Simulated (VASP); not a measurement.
# The band structure of CdSe by LDA, PBE and r²SCAN

CdSe in the cubic space group F4̄3m; a = 6.050 Å. The same cell and path were run with LDA, PBE and r²SCAN in VASP. Each set has its zero at its own valence-band top.

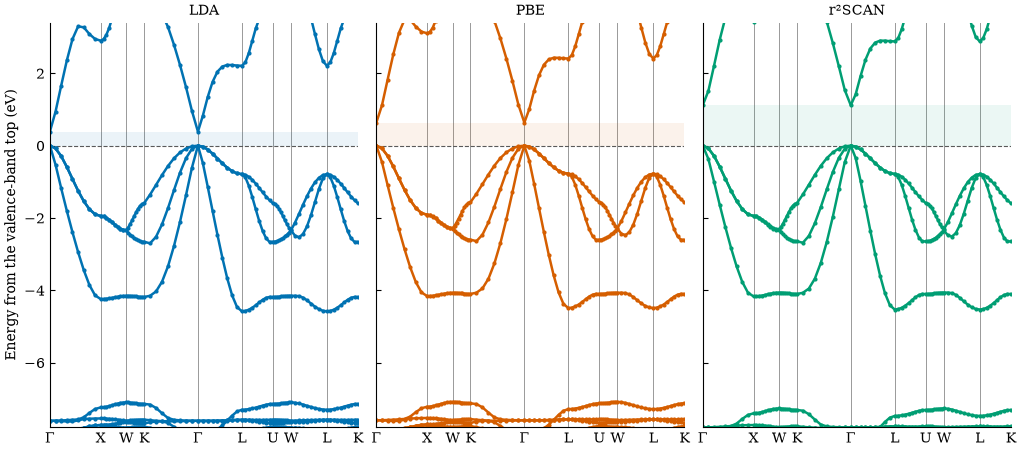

| functional | gap on the path (eV) | smallest vertical gap (eV) | valence top | conduction bottom |
| --- | --- | --- | --- | --- |
| LDA | 0.39 | 0.39 | Γ | Γ |
| PBE | 0.64 | 0.64 | Γ | Γ |
| r²SCAN | 1.12 | 1.12 | Γ | Γ |

r²SCAN gives the widest gap on this path, 1.12 eV, and LDA the narrowest, 0.39 eV: 0.73 eV apart. Both band edges stay at the same points. The run leaves out spin–orbit coupling, which splits some of these bands by up to a few tenths of an eV.

Values given without a source come from calculations.

Run times and hardware (VASP, SCF and bands, CdSe, 2 atoms, k-mesh 6×6×6, cutoff 350 eV), all on 4 MPI ranks of Intel Xeon Platinum 8259CL at 2.50GHz (Skylake/Cascade Lake), shared host:

| level | wall time |
| --- | --- |
| LDA | 9.8 s |
| PBE | 10 s |
| r2SCAN | 38 s |
